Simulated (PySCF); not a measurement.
**NO+ (nitrosonium): PBE/aug-cc-pVTZ**

What is the vertical singlet–triplet gap of NO+ (nitrosonium) at PBE/aug-cc-pVTZ? Input form: a Python script.

Program for the calculation: PySCF 2.14.0.

2 further runs of the same task are left out: 2 set aside as unsound or not needed. Runs told in other sessions of the task aren't counted.

### 1 The structure to begin with

The species is NO+ (2 atoms), meant as a singlet with charge +1. SMILES: `N#[O+]`. Geometry: the measured bond length.

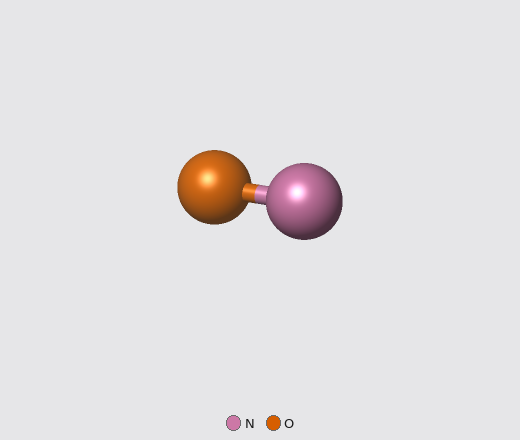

Viewed from a chosen angle; nitrogen pink, oxygen orange.

### 2 A single-point energy at PBE/aug-cc-pVTZ

Contents of run.py:

```python
# nitrosyl
from pyscf import gto, dft

mol = gto.Mole()
mol.atom = '''
N        0.000000       0.000000       0.000000
O        0.000000       0.000000       1.063220
'''
mol.basis = 'aug-cc-pvtz'
mol.charge = 1
mol.max_memory = 1860
mol.verbose = 4
mol.build()

calc0 = dft.RKS(mol, xc='pbe')
calc0.grids.level = 5
calc0.conv_tol = 1e-10
calc0.kernel()
if not calc0.converged:
    calc0 = calc0.newton().run(calc0.mo_coeff, calc0.mo_occ)

energy = calc0.e_tot
print('Final energy', energy)
```

Launch:

```console
$ OMP_NUM_THREADS=1 python run.py
```

Standard output:

```text
PySCF version 2.14.0

[INPUT] num. atoms = 2
[INPUT] num. electrons = 14
[INPUT] charge = 1
[INPUT] spin (= nelec alpha-beta = 2S) = 0
[INPUT] symmetry False subgroup None
[INPUT] Mole.unit = angstrom
[INPUT] Symbol           X                Y                Z      unit          X                Y                Z       unit  Magmom
[INPUT]  1 N      0.000000000000   0.000000000000   0.000000000000 AA    0.000000000000   0.000000000000   0.000000000000 Bohr   0.0
[INPUT]  2 O      0.000000000000   0.000000000000   1.063220000000 AA    0.000000000000   0.000000000000   2.009194610160 Bohr   0.0

nuclear repulsion = 27.8718645355806
number of shells = 26
number of NR pGTOs = 116
number of NR cGTOs = 92
basis = aug-cc-pvtz
ecp = {}

******** <class 'pyscf.dft.rks.RKS'> ********
method = RKS
initial guess = minao
damping factor = 0
level_shift factor = 0
DIIS = <class 'pyscf.scf.diis.CDIIS'>
diis_start_cycle = 1
diis_space = 8
diis_damp = 0
SCF conv_tol = 1e-10
SCF conv_tol_grad = None
SCF max_cycles = 50
direct_scf = True
direct_scf_tol = 1e-13
XC library pyscf.dft.libxc version 7.0.0
    S. Lehtola, C. Steigemann, M. J.T. Oliveira, and M. A.L. Marques.,  SoftwareX 7, 1–5 (2018)
XC functionals = pbe
    J. P. Perdew, K. Burke, and M. Ernzerhof.,  Phys. Rev. Lett. 77, 3865 (1996)
    J. P. Perdew, K. Burke, and M. Ernzerhof.,  Phys. Rev. Lett. 78, 1396 (1997)
    J. P. Perdew, K. Burke, and M. Ernzerhof.,  Phys. Rev. Lett. 77, 3865 (1996)
    J. P. Perdew, K. Burke, and M. Ernzerhof.,  Phys. Rev. Lett. 78, 1396 (1997)
radial grids:
    Treutler-Ahlrichs [JCP 102, 346 (1995); DOI:10.1063/1.469408] (M4) radial grids

becke partition: Becke, JCP 88, 2547 (1988); DOI:10.1063/1.454033
pruning grids: <function nwchem_prune>
grids dens level: 5
symmetrized grids: False
atomic radii adjust function: <function treutler_atomic_radii_adjust>
small_rho_cutoff = 0
Set gradient conv threshold to 1e-05
Initial guess from minao.
tot grids = 85096
init E= -130.239526152588
  HOMO = -0.440870423017788  LUMO = -0.112037331582694  gap/eV = 8.94800
cycle= 1 E= -129.390037750421  delta_E= 0.849  |g|= 0.583  |ddm|= 1.22
  HOMO = -0.918810798499457  LUMO = -0.603950753359764  gap/eV = 8.56778
cycle= 2 E= -128.885435371939  delta_E= 0.505  |g|= 1.87  |ddm|= 0.826
  HOMO = -0.89090650554472  LUMO = -0.583908798150515  gap/eV = 8.35383
cycle= 3 E= -129.453364256161  delta_E= -0.568  |g|= 0.247  |ddm|= 0.644
  HOMO = -0.853486145965036  LUMO = -0.53870409290013  gap/eV = 8.56566
cycle= 4 E= -129.46286630466  delta_E= -0.0095  |g|= 0.0154  |ddm|= 0.0928
  HOMO = -0.850299354790405  LUMO = -0.5347864866758  gap/eV = 8.58554
cycle= 5 E= -129.46289948349  delta_E= -3.32e-05  |g|= 0.00358  |ddm|= 0.00692
  HOMO = -0.849641495344198  LUMO = -0.534387642037993  gap/eV = 8.57849
cycle= 6 E= -129.462901704658  delta_E= -2.22e-06  |g|= 0.000504  |ddm|= 0.00196
  HOMO = -0.84968039254008  LUMO = -0.534415558049493  gap/eV = 8.57879
cycle= 7 E= -129.46290174382  delta_E= -3.92e-08  |g|= 4.08e-05  |ddm|= 0.000228
  HOMO = -0.849677971475945  LUMO = -0.534411017753781  gap/eV = 8.57885
cycle= 8 E= -129.462901744118  delta_E= -2.97e-10  |g|= 6.97e-06  |ddm|= 1.8e-05
  HOMO = -0.849677372598013  LUMO = -0.534410677623983  gap/eV = 8.57884
cycle= 9 E= -129.462901744127  delta_E= -9.32e-12  |g|= 1.47e-07  |ddm|= 2.4e-06
  HOMO = -0.849677421085563  LUMO = -0.534410709298341  gap/eV = 8.57884
Extra cycle  E= -129.462901744126  delta_E= 8.81e-13  |g|= 2.65e-07  |ddm|= 1.69e-07
converged SCF energy = -129.462901744126
Final energy -129.46290174412607
```

Wall time 4.5 s (1 thread of Arm Neoverse V2, shared host); peak memory 0.42 GiB.

### 3 The triplet, same level

Contents of calc.py:

```python
from pyscf import gto, dft

mol = gto.M(
    atom='N 0.000000 0.000000 0.000000; O 0.000000 0.000000 1.063220',
    charge=1,
    verbose=3,
    max_memory=1860,
    basis='aug-cc-pvtz',
    spin=2,
)

calc0 = dft.UKS(mol)
calc0.xc = 'pbe'
calc0.conv_tol = 1e-10
calc0.grids.level = 5
calc0.kernel()
if not calc0.converged:
    calc0 = calc0.newton().run(calc0.mo_coeff, calc0.mo_occ)

e_final = calc0.e_tot
print('E(%s) = %.9f' % ('PBE', e_final))
```

Launch:

```console
$ OMP_NUM_THREADS=1 python calc.py
```

Standard output:

```text
WARN: HOMO -0.112037331582709 >= LUMO -0.440870423017799

WARN: HOMO -0.603348950522511 >= LUMO -0.846012793049962

WARN: HOMO -0.622710669769175 >= LUMO -0.852443136682794

WARN: HOMO -0.559633513433539 >= LUMO -0.794577970883271

WARN: HOMO -0.562930124182566 >= LUMO -0.797105081153045

WARN: HOMO -0.563344230505238 >= LUMO -0.795941159175296

WARN: HOMO -0.563491262724866 >= LUMO -0.795843705111658

WARN: HOMO -0.563538617786708 >= LUMO -0.795850992798528

WARN: HOMO -0.563521638414417 >= LUMO -0.795834251372913

WARN: HOMO -0.563520832983373 >= LUMO -0.795834860714958

WARN: HOMO -0.563521505795679 >= LUMO -0.795832837870886

WARN: HOMO -0.563521544419505 >= LUMO -0.795832745797235

WARN: HOMO -0.563521518375657 >= LUMO -0.795832661038943

converged SCF energy = -129.184954887432  <S^2> = 2.0070084  2S+1 = 3.0046686
E(PBE) = -129.184954887
```

Wall time 8.7 s (1 thread of Arm Neoverse V2, shared host); peak memory 0.43 GiB.

### 4 Results

Level: PBE/aug-cc-pVTZ.

| quantity | value |
| --- | --- |
| singlet: total energy | -129.46290 Eh |
| singlet: HOMO energy | -23.12 eV |
| singlet: LUMO energy | -14.54 eV |
| singlet: HOMO–LUMO gap | 8.58 eV |
| triplet: total energy | -129.18495 Eh |
| triplet: HOMO energy (highest over α and β) | -15.33 eV |
| triplet: ⟨S²⟩ | 2.007 |
| vertical energy of the triplet above the singlet | 7.563 eV |

**Reading.** At this shape the triplet lies 7.56 eV (730 kJ/mol) above the singlet.
